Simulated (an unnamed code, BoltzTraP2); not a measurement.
# AgI: band edges, effective masses and transport

Aim: where do the bands of AgI have their extrema, how heavy are electrons and holes, and what Seebeck coefficient follows?

Main program and level: unnamed code; DFT LDA, scalar-relativistic, plane waves, PAW.

The database entry behind the starting cell differs from later determinations by our own check (about 0.3 % short), so it need not match the best structure at ambient conditions.

## 1. The structure

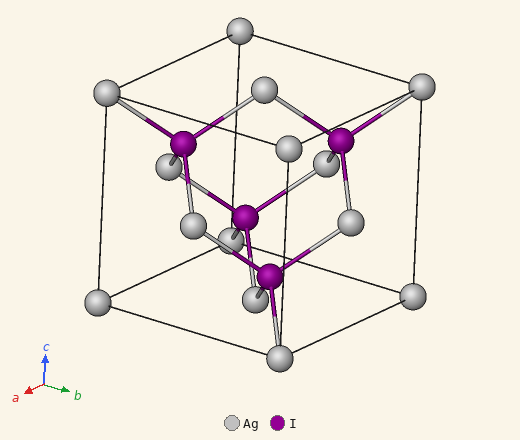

Start, viewed from a free direction; silver light grey, iodine purple. This picture shows the conventional cell, with its axes. Bonds to atoms that aren't drawn are left out. Some periodic images of atoms are drawn too.

## 2. A first look on a coarse mesh

A coarse mesh with broad smearing shows cheaply whether there is a gap and how far the cell is from rest. The later settings follow from it.

Input file input.yaml:

```yaml
crystal:
  lattice:
    - [0.0, 3.2365, 3.2365]
    - [3.2365, 0.0, 3.2365]
    - [3.2365, 3.2365, 0.0]
  atoms:
    - { symbol: Ag, position: [0.0, 0.0, 0.0] }
    - { symbol: I, position: [0.75, 0.75, 0.75] }
kpoints:
  mp_grid: { grid: [6, 6, 6] }
hamiltonian:
  xc: lda
scf:
  occupations: { method: gaussian, width: 0.1 }
output:
  forces: true
  stress: true
  eigenvalues: true
```

Command:

```sh
dft run input.yaml --threads 2 --pin off --max-ram 5120MiB --backend cpu --events-out ev --progress --plain --runs-dir out
```

Numbers of over 12 decimals in the logs are rounded to 6 here.

The program printed:

```text
Engine: dft, aarch64-unknown-linux-gnu
Pseudopotentials: kind: paw
Pseudopotential: Ag, paw, valence charge 19, recommended cutoff 420 eV (normal), Ag.paw
Pseudopotential: I, paw, valence charge 17, recommended cutoff 420 eV (normal), I.paw
Functional definition: SPW92
  exchange = slater_x
  correlation = pw_c
Crystal: 2 atoms, lattice volume = 67.804 Å³
Basis set: ecut = 420 eV, 1363 PW (Γ)
Bands: 22, of which v1, the nominal top of the filled ones, is band 18 counted from 1 (17 counted from 0)
Symmetry: 24 space group operations
Space group: F-43m (ITA 216), of the structure as read, at distance tolerance 4.1e-5 Å
k-points: 16 of 216 (time reversal used)
Non-local potential: Ag, projectors of the file, l = 0: 3, l = 1: 2, l = 2: 2, l = 3: 1
Non-local potential: I, projectors of the file, l = 0: 2, l = 1: 2, l = 2: 2, l = 3: 2
PAW form: soft (Blöchl's): semilocal exchange-correlation on the pseudo side does not see the compensation charge
PAW frozen core: Ag, regenerated for the run's functional, and the local potential with it (the file was generated under x = pbe(κ = 0.804, μ = 0.219515), c = pbe(β = 0.066725))
PAW frozen core: I, regenerated for the run's functional, and the local potential with it (the file was generated under x = pbe(κ = 0.804, μ = 0.219515), c = pbe(β = 0.066725))
PAW one-centre angular grid: Ag, 590 points (default); XC on 64 Gauss nodes
PAW one-centre angular grid: I, 590 points (default); XC on 64 Gauss nodes
Initial density: superposition of atomic densities (neutral atoms: chi_scale 0, normalization atom), corrected by the library's trained network
Initial wavefunctions: pseudopotential atomic-orbital guess
Functional: x = slater, c = lda
SCF iter   1: F=—  HF=-14814.289415 eV  |F-HF|=—  |Δ(HF+E_count)|=         —  Δρ=7.28e-3  dr2=2.83e-2  ethr=1.77e-3  ⟨swp⟩=6.6  Hψ=1719  notcnv=0
preconditioner: auto → none  [insulator: Δε(μ)=0.977 eV  Ē_g=9.487 eV  σ=0.100 eV  W_gap=1.00  n_scr=14 (ndim 8)  ℏωp=19.1 eV  f_vac=0.216  D(μ)=0.00/eV (n_scr^D=0)  ε∞_Penn≈5.1]
SCF iter   2: F=—  HF=-14814.282457 eV  |F-HF|=—  |Δ(HF+E_count)|=   6.96e-3  Δρ=3.54e-3  dr2=5.55e-3  ethr=7.85e-5  ⟨swp⟩=2.0  Hψ=766  notcnv=0
SCF iter   3: F=—  HF=-14814.281123 eV  |F-HF|=—  |Δ(HF+E_count)|=   1.33e-3  Δρ=1.59e-3  dr2=8.05e-4  ethr=1.54e-5  ⟨swp⟩=2.0  Hψ=606  notcnv=0
SCF iter   4: F=—  HF=-14814.281011 eV  |F-HF|=—  |Δ(HF+E_count)|=   1.12e-4  Δρ=5.29e-4  dr2=8.83e-5  ethr=2.24e-6  ⟨swp⟩=2.0  Hψ=427  notcnv=0
SCF iter   5: F=—  HF=-14814.281017 eV  |F-HF|=—  |Δ(HF+E_count)|=   6.38e-6  Δρ=5.67e-5  dr2=1.38e-6  ethr=2.45e-7  ⟨swp⟩=2.0  Hψ=488  notcnv=0
SCF iter   6: F=-14814.281017 eV  HF=-14814.281017 eV  |F-HF|=2.53e-8  |Δ(HF+E_count)|=   8.64e-8  Δρ=9.83e-6  dr2=4.24e-8  ethr=2.78e-10  ⟨swp⟩=5.2  Hψ=1839  notcnv=0
SCF 1 converged in 6 iterations: F = -14814.281017 eV  dr2 = 4.24e-8
  greatest PAW one-centre occupation: 1.002 electrons in one spin orbital (limit 2), on the Ag atom at site 0 (counted from 0), in its partial waves of l = 0
SCF converged after 6 iterations
Free energy (F): -14814.281017 eV
Harris-Foulkes:  -14814.281017 eV  (|F-HF|=2.53e-8)
Internal energy: -14814.281017 eV  (E = F + TS)
E sigma→0 (E₀):  -14814.281017 eV
Fermi energy:    7.163824 eV
--- Per-component energies (eV) ---
  E_band       = -787.036576
  E_kinetic    = 717.812458
  E_local      = -5497.354532  (includes V_loc(G=0)·N_el)
  E_nonlocal   = 3.399408
  E_hartree    = 2593.632849
  E_xc         = -309.388000
  E_vxc        = -361.224430  (∫ρ·V_xc dr)
  E_paw        = -8432.880863  (= ΣΔE_a)
  E_vpaw       = -836.951989  (= ΣTr[D̂ρ^β])
  E_aug_tail   = 0.000291  (compensation charges beyond the density's cutoff)
  E_ewald      = -3891.008651
  E_core_change = 1.506023  (= ΣΔE_core)
  E_smearing   = -0.000000  (= −TS)
  E_closure    = 0.000000  (closes the sum)
  Σ components = -14814.281017   (vs F -14814.281017, Δ=0.00e0)
--- Forces (eV/Å), atoms counted from 1 ---
  atom   1  Ag    -0.00000000     0.00000000    -0.00000000
  atom   2  I      0.00000000    -0.00000000     0.00000000
  max |Σ_I F_I| component: 9.25e-18 eV/Å
--- Stress (GPa, compression-positive) ---
       -2.059412      -0.000000      -0.000000
       -0.000000      -2.059412       0.000000
       -0.000000       0.000000      -2.059412
  P = ⅓ Tr σ = -2.0594 GPa (-20.594 kbar)
--- Band table (eV; the first three rows and the last of 16) ---
  k-point 0: bands = [... 14 lower, 3.4842, 6.6318, 6.6318, 6.6318, 7.6856, 12.2714, 12.2714, 12.2714]
  k-point 1: bands = [... 14 lower, 3.4786, 5.5377, 6.4384, 6.4384, 8.6299, 11.9745, 12.5549, 12.5549]
  k-point 2: bands = [... 14 lower, 3.4915, 4.2434, 6.0695, 6.0695, 9.1595, 12.7225, 12.7998, 12.7998]
  k-point 15: bands = [... 14 lower, 3.7352, 3.7383, 4.5133, 4.9146, 10.9840, 10.9995, 13.7803, 13.9145]
```

It took 1.1 s on 2 threads of Arm Neoverse V2, shared host; peak memory 0.3 GiB; 1.9 s of CPU time.

Reading the cycles: dr2 is the Hartree energy of the density residual (eV), the measure of convergence; HF is the Harris–Foulkes estimate of the energy, which meets the free energy F at convergence.

This step gave:

| Quantity | Value |
| --- | --- |
| free energy | -14814.2810 eV |
| pressure | -2.059 GPa |
| energy per atom | -7407.1405 eV |
| volume per atom | 33.90 Å³ |
| VBM k | 0, 0, 0 |
| CBM k | 0, 0, 0 |
| gap on the ground-state mesh | 1.054 eV |
| direct gap on the ground-state mesh | 1.054 eV |

The cell starts stretched (-2.1 GPa), and the mesh shows a gap of 1.05 eV.

## 3. Relaxation

Band edges move by tens of meV for each per cent of volume, so cell and ions are relaxed before anything is read from the bands.

input.yaml, the sections that differ from step 2:

```yaml
kpoints:
  mp_grid: { grid: [8, 8, 8] }
scf:
  occupations: { method: gaussian, width: 0.02 }
output:
  forces: true
  stress: true
  eigenvalues: true
  write_density: true
  write_potential: true
  elf: true
  volumetric_format: npy
relax:
  adjacent_minimum: "off"
  f_tol: 0.005
  max_steps: 80
  cell: { stress_tol: 0.05 }
# crystal, hamiltonian: as in step 2
```

The program printed:

```text
[...]
Crystal: 2 atoms, lattice volume = 67.804 Å³
Basis set: ecut = 420 eV, 1363 PW (Γ)
Bands: 22, of which v1, the nominal top of the filled ones, is band 18 counted from 1 (17 counted from 0)
Symmetry: 24 space group operations
[...]
k-points: 29 of 512 (time reversal used)
[...]
SCF iter   1: F=—  HF=-14814.291032 eV  |F-HF|=—  |Δ(HF+E_count)|=         —  Δρ=7.31e-3  dr2=2.86e-2  ethr=1.77e-3  ⟨swp⟩=6.7  Hψ=3176  notcnv=0
[...]
SCF iter   6: F=-14814.282480 eV  HF=-14814.282480 eV  |F-HF|=2.00e-8  |Δ(HF+E_count)|=   9.68e-8  Δρ=9.53e-6  dr2=3.73e-8  ethr=2.78e-10  ⟨swp⟩=8.5  Hψ=4703  notcnv=0
SCF 1 converged in 6 iterations: F = -14814.282480 eV  dr2 = 3.73e-8
[...]
relax step   1: F+E_penalty+E_count = -14814.28247989 eV  Δ(F+E_penalty+E_count) = +0.000e0 eV  max|allowed force component| = 5.089e-17 eV/Å  Δτ_max = 0.0000 Å  P = -2.072 GPa  Ω = 67.804 Å³  (6 SCF iters, dr2 threshold 1.00e-7 eV, accepted)
Crystal: 2 atoms, lattice volume = 62.943 Å³
Basis set: ecut = 420 eV, 1243 PW (Γ)
[...]
iter 1 solved again at ethr=8.53e-6 eV; its pass at ethr=3.10e-3 eV (dr2=3.07e-3 eV) is discarded
[...]
SCF iter   6: F=-14814.307710 eV  HF=-14814.307710 eV  |F-HF|=1.73e-9  |Δ(HF+E_count)|=   8.43e-8  Δρ=2.96e-6  dr2=2.70e-9  ethr=5.56e-10  ⟨swp⟩=8.3  Hψ=3627  notcnv=0
SCF 2 converged in 6 iterations: F = -14814.307710 eV  dr2 = 2.70e-9
relax step   2: F+E_penalty+E_count = -14814.30770952 eV  Δ(F+E_penalty+E_count) = -2.523e-2 eV  max|allowed force component| = 1.214e-17 eV/Å  Δτ_max = 0.0000 Å  P = +0.684 GPa  Ω = 62.943 Å³  energy of the carried Pulay correction = +7.993e-4 eV  (6 SCF iters, dr2 threshold 2.00e-7 eV, accepted)
Crystal: 2 atoms, lattice volume = 64.083 Å³
[...]
SCF iter   5: F=-14814.309588 eV  HF=-14814.309588 eV  |F-HF|=5.06e-9  |Δ(HF+E_count)|=   2.41e-7  Δρ=5.99e-6  dr2=1.08e-8  ethr=5.56e-10  ⟨swp⟩=10.2  Hψ=4579  notcnv=0
SCF 3 converged in 5 iterations: F = -14814.309588 eV  dr2 = 1.08e-8
relax step   3: F+E_penalty+E_count = -14814.30958818 eV  Δ(F+E_penalty+E_count) = -1.879e-3 eV  max|allowed force component| = 5.782e-18 eV/Å  Δτ_max = 0.0000 Å  P = -0.087 GPa  Ω = 64.083 Å³  energy of the carried Pulay correction = +6.065e-4 eV  (5 SCF iters, dr2 threshold 2.00e-7 eV, accepted)
[...]
relax step   4: F+E_penalty+E_count = -14814.30964710 eV  Δ(F+E_penalty+E_count) = -5.892e-5 eV  max|allowed force component| = 8.095e-18 eV/Å  Δτ_max = 0.0000 Å  P = -0.003 GPa  Ω = 63.952 Å³  energy of the carried Pulay correction = +6.285e-4 eV  (4 SCF iters, dr2 threshold 1.90e-8 eV, accepted)
[...]
SCF iter   6: F=-14814.308958 eV  HF=-14814.308958 eV  |F-HF|=7.28e-12  |Δ(HF+E_count)|=  2.55e-11  Δρ=7.38e-8  dr2=1.07e-12  ethr=1.00e-12  ⟨swp⟩=7.0  Hψ=3175  notcnv=0
SCF 5 converged in 6 iterations: F = -14814.308958 eV  dr2 = 1.07e-12
relax step   5: F+E_penalty+E_count = -14814.30895811 eV  Δ(F+E_penalty+E_count) = +6.890e-4 eV  max|allowed force component| = 8.095e-18 eV/Å  Δτ_max = 0.0000 Å  P = +0.000 GPa  Ω = 63.952 Å³  stress off target by 4.14e-4 GPa  SCF on the basis re-selected at this cell (its energy is not comparable with the rows above)  (6 SCF iters)
basis re-selected at this cell: Δ(F+E_penalty+E_count) = +6.890e-4 eV, ΔP = +0.003 GPa vs the last step (what re-selecting the basis moved, of the pressure what is left beyond the Pulay correction that the steps carried, after the strain that the cell walked since its last selection, with what the two solves' SCF thresholds leave and, on support functions, any second-order correction that the steps lacked; it is no m [...]
SCF converged after 6 iterations
Free energy (F): -14814.308958 eV
[...]
Internal energy: -14814.308958 eV  (E = F + TS)
E sigma→0 (E₀):  -14814.308958 eV
Fermi energy:    8.066644 eV
[...]
--- Stress (GPa, compression-positive) ---
        0.000414      -0.000000      -0.000000
       -0.000000       0.000414       0.000000
       -0.000000      -0.000000       0.000414
  P = ⅓ Tr σ = 0.0004 GPa (0.004 kbar)
--- Band table (eV; the first three rows and the last of 29) ---
  k-point 0: bands = [... 14 lower, 4.1127, 7.5376, 7.5376, 7.5376, 8.5953, 13.0774, 13.0774, 13.0774]
  k-point 1: bands = [... 14 lower, 4.1078, 6.7315, 7.4084, 7.4084, 9.2972, 12.8490, 13.2686, 13.2686]
  k-point 2: bands = [... 14 lower, 4.1076, 5.6046, 7.1111, 7.1111, 9.9380, 13.0692, 13.5776, 13.5776]
  k-point 28: bands = [... 14 lower, 4.3566, 4.4926, 5.0363, 5.6698, 12.3454, 12.5238, 13.7625, 14.3601]
--- Relaxed structure (4 steps of the walk, 4 accepted, 1 SCFs on fresh bases) ---
  F+E_penalty+E_count = -14814.30895811 eV   max|allowed force component| = 8.095e-18 eV/Å   (the final SCF, on the basis selected at the relaxed cell)
  cell:  # Å, volume = 63.9522 Å³
    - [0, 3.174012, 3.174012]
    - [3.174012, 0, 3.174012]
    - [3.174012, 3.174012, 0]
  atoms:
    - { symbol: Ag, position: [0, 0, 0] }
    - { symbol: I, position: [0.75, 0.75, 0.75] }
```

Run time: 11 s. Hardware: 2 threads; peak memory 0.37 GiB.

Step by step:

```tsv
step	energy less that of the first step (eV)	largest force component (eV/Å)	pressure (GPa)	volume (Å³)
1	0.0000	0.0000	-2.07	67.80
2	-0.0252	0.0000	0.68	62.94
3	-0.0271	0.0000	-0.09	64.08
4	-0.0272	0.0000	0.00	63.95
5*	-0.0265	0.0000	0.00	63.95
```

Relaxation steps marked * repeat the geometry before them on a plane-wave basis chosen anew for their cell, so energy and pressure can jump there.

Forces are held to the 24 operations that the run works with; a distortion that breaks them can't arise in this run.

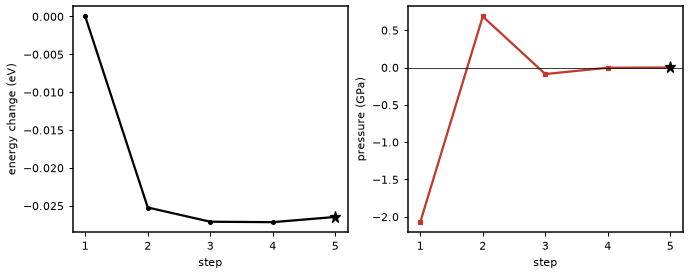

Energy and pressure along the relaxation. Stars mark steps on a basis chosen anew.

```tsv
conventional cell, symmetrised	before	after	change
a (Å)	6.473	6.348	-1.9 %
b (Å)	6.473	6.348	-1.9 %
c (Å)	6.473	6.348	-1.9 %
volume (Å³/atom)	33.90	31.98	-5.7 %
```

Final coordinates:

```
Ag I
1.0
     0.00000    3.17401    3.17401
     3.17401    0.00000    3.17401
     3.17401    3.17401    0.00000
Ag I
1 1
Direct
  0.00000 0.00000 0.00000
  0.75000 0.75000 0.75000
```

This step gave:

```yaml
free_energy: -14814.3090 eV
pressure: 4.14e-4 GPa
energy_per_atom: -7407.1545 eV
volume_per_atom: 31.98 Å³
gap_on_the_ground_state_mesh: 1.058 eV
direct_gap_on_the_ground_state_mesh: 1.058 eV
```

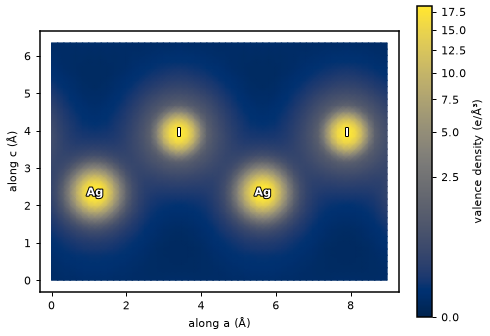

Valence density in the ac plane of a cell with a along [110], b along [-110] and c along [001] of the cube at fractional y = 0.000, with atoms of Ag and I within 0.2 Å of it. It is the smooth field of the valence electrons, not physical close to the nuclei. The map starts off the cell's origin, so that atoms lie inside it. The colour scale is stretched toward low values.

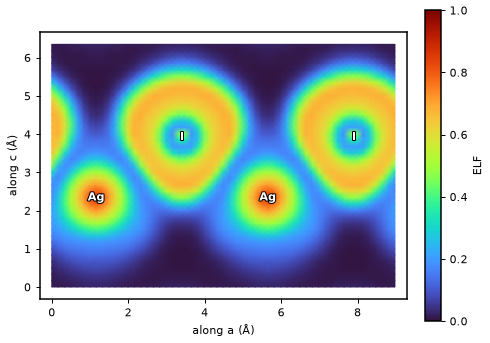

ELF in the ac plane of a cell with a along [110], b along [-110] and c along [001] of the cube at fractional y = 0.000, with atoms of Ag and I within 0.2 Å of it. It is the smooth field of the valence electrons, not physical close to the nuclei. The map starts off the cell's origin, so that atoms lie inside it.

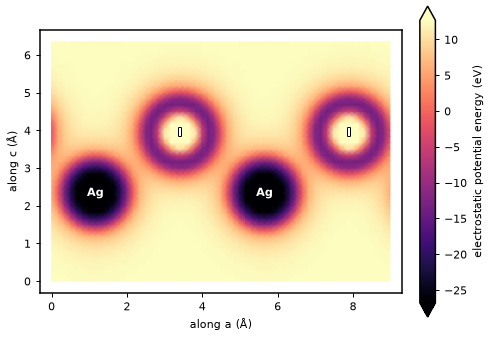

Electrostatic potential energy in the ac plane of a cell with a along [110], b along [-110] and c along [001] of the cube at fractional y = 0.000, with atoms of Ag and I within 0.2 Å of it. With pseudopotentials it is smooth inside the atoms' cores, unlike the true potential. The map starts off the cell's origin, so that atoms lie inside it.

## 4. Tighter thresholds

The runs that follow take small differences, which need a base closer to rest than an ordinary relaxation gives.

Input file input.yaml:

```yaml
crystal:
  lattice:
    - [0.0, 3.1740117259, 3.1740117259]
    - [3.1740117259, 0.0, 3.1740117259]
    - [3.1740117259, 3.1740117259, 0.0]
  atoms:
    - { symbol: Ag, position: [0.0, 0.0, 0.0] }
    - { symbol: I, position: [0.75, 0.75, 0.75] }
kpoints:
  mp_grid: { grid: [8, 8, 8] }
hamiltonian:
  xc: lda
scf:
  occupations: { method: fixed }
output:
  forces: true
  stress: true
  eigenvalues: true
relax:
  adjacent_minimum: "off"
  f_tol: 0.001
  max_steps: 60
  cell: { stress_tol: 0.01 }
```

The program printed:

```text
[...]
Crystal: 2 atoms, lattice volume = 63.952 Å³
Basis set: ecut = 420 eV, 1243 PW (Γ)
Bands: 22, of which v1, the nominal top of the filled ones, is band 18 counted from 1 (17 counted from 0)
Symmetry: 24 space group operations
[...]
k-points: 29 of 512 (time reversal used)
[...]
k-point 28: bands = [... 14 lower, 4.3566, 4.4926, 5.0363, 5.6698, 12.3454, 12.5238, 13.7625, 14.3601]
--- Relaxed structure (1 steps of the walk, 1 accepted, 1 SCFs on fresh bases) ---
[...]
cell:  # Å, volume = 63.9522 Å³
    - [0.0, 3.1740117259, 3.1740117259]
    - [3.1740117259, 0.0, 3.1740117259]
    - [3.1740117259, 3.1740117259, 0.0]
  atoms:
    - { symbol: Ag, position: [0.0, 0.0, 0.0] }
    - { symbol: I, position: [0.75, 0.75, 0.75] }
[key lines of the parts left out:]
SCF converged after 7 iterations
Free energy (F): -14814.308958 eV
Fermi energy:    7.537612 eV
P = ⅓ Tr σ = 0.0004 GPa (0.004 kbar)
```

It took 4.3 s on 2 threads; peak memory 0.35 GiB; 8.4 s of CPU time.

Little changed from the start: no atom moved by 0.005 Å and no cell edge by 0.1 %.

## 5. Band mesh and path

Transport needs the bands over the whole zone. They are solved at fixed density on 18×18×18 points, with empty bands.

input.yaml, the sections that differ from step 4:

```yaml
kpoints:
  mp_grid: { grid: [8, 8, 8] }
  band_path:
    path:
      - [[0.0, 0.0, 0.0], [-0.5, -0.5, 0.0], [-0.375, -0.375, 0.25]]
      - [[-0.375, 0.0, 0.375], [0.0, 0.0, 0.0], [0.0, 0.0, 0.5], [-0.5, -0.25, 0.25], [-0.5, -0.5, 0.0]]
    npoints: 8
scf:
  occupations: { method: gaussian, width: 0.01 }
  n_extra_bands: 8
output:
  eigenvalues: true
  boltztrap: { nscf_kmesh: [18, 18, 18] }
checkpoint:
  read: start.run
  write: ck
  compress: false
  write_wavefunctions: false
  write_every: 100000
# crystal, hamiltonian: as in step 4
# relax: removed
```

The program printed:

```text
[...]
Crystal: 2 atoms, lattice volume = 63.952 Å³
Basis set: ecut = 420 eV, 1243 PW (Γ)
Bands: 26, of which v1, the nominal top of the filled ones, is band 18 counted from 1 (17 counted from 0)
Symmetry: 24 space group operations
[...]
k-points: 29 of 512 (time reversal used)
[...]
Stability of the state it starts from, as read at its close in the unpolarized treatment: not read negative (Ritz values of 1 − χ₀K, real part plus size of imaginary part, from 1.1 to 2.4, by its mixing steps under the symmetry group of the SCF that read it)
[...]
SCF iter   3: F=-14814.308958 eV  HF=-14814.308958 eV  |F-HF|=3.82e-11  |Δ(HF+E_count)|=  1.51e-10  Δρ=4.80e-7  dr2=6.97e-11  ethr=1.22e-12  ⟨swp⟩=1.0  Hψ=1817  notcnv=0
SCF 1 converged in 3 iterations: F = -14814.308958 eV  dr2 = 6.97e-11
[...]
NSCF: frozen V_eff on 50 k-points
[...]
SCF converged after 3 iterations
Free energy (F): -14814.308958 eV
[...]
Internal energy: -14814.308958 eV  (E = F + TS)
E sigma→0 (E₀):  -14814.308958 eV
Fermi energy:    8.066487 eV
[...]
--- Band table (eV; the first three rows and the last of 29) ---
  k-point 0: bands = [... 14 lower, 4.1128, 7.5376, 7.5376, 7.5376, 8.5953, 13.0774, 13.0774, 13.0774, ... 4 higher]
  k-point 1: bands = [... 14 lower, 4.1078, 6.7315, 7.4084, 7.4084, 9.2971, 12.8490, 13.2686, 13.2686, ... 4 higher]
  k-point 2: bands = [... 14 lower, 4.1076, 5.6046, 7.1111, 7.1111, 9.9380, 13.0692, 13.5776, 13.5776, ... 4 higher]
  k-point 28: bands = [... 14 lower, 4.3566, 4.4926, 5.0363, 5.6698, 12.3454, 12.5238, 13.7625, 14.3601, ... 4 higher]
```

The job ended after 14 s (2 threads; peak memory 0.4 GiB).

Electronic bands along the path, in eV, zero at the Fermi level of the run; v1 is the highest filled band, c1 the lowest empty one:

```tsv
point	v4	v3	v2	v1	c1	c2	c3	c4
Γ	-3.95	-0.53	-0.53	-0.53	0.53	5.01	5.01	5.01
X	-3.82	-3.45	-2.58	-2.58	2.70	3.14	7.96	9.20
U	-3.92	-3.63	-2.83	-2.16	3.16	4.37	7.02	7.49
jump to K	-3.92	-3.63	-2.83	-2.16	3.16	4.37	7.02	7.49
Γ	-3.95	-0.53	-0.53	-0.53	0.53	5.01	5.01	5.01
L	-3.92	-3.78	-1.36	-1.36	1.98	5.54	5.54	6.54
W	-3.71	-3.57	-3.03	-2.40	4.28	4.46	5.70	6.29
X	-3.82	-3.45	-2.58	-2.58	2.70	3.14	7.96	9.20
```

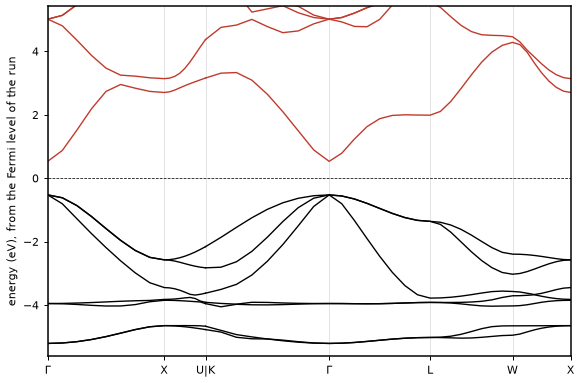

Electronic bands along the path; lines of filled and empty bands in two colours.

The path shows a direct gap of 1.06 eV (valence top at Γ, conduction bottom at Γ).

(Part 1 of 2 ends here.)

[Launcher and loader lines and one remark on files are left out of these logs.]

[Logs are printed without paths, hosts, clocks, repeated set-up lines and the standing remarks that a program may print on its own settings, such as how far it seeks lower states.]

[Hosts, paths, dates, database ids (printed as entryN), source tags and the programs' standing remarks are cut or masked in the printed files.]
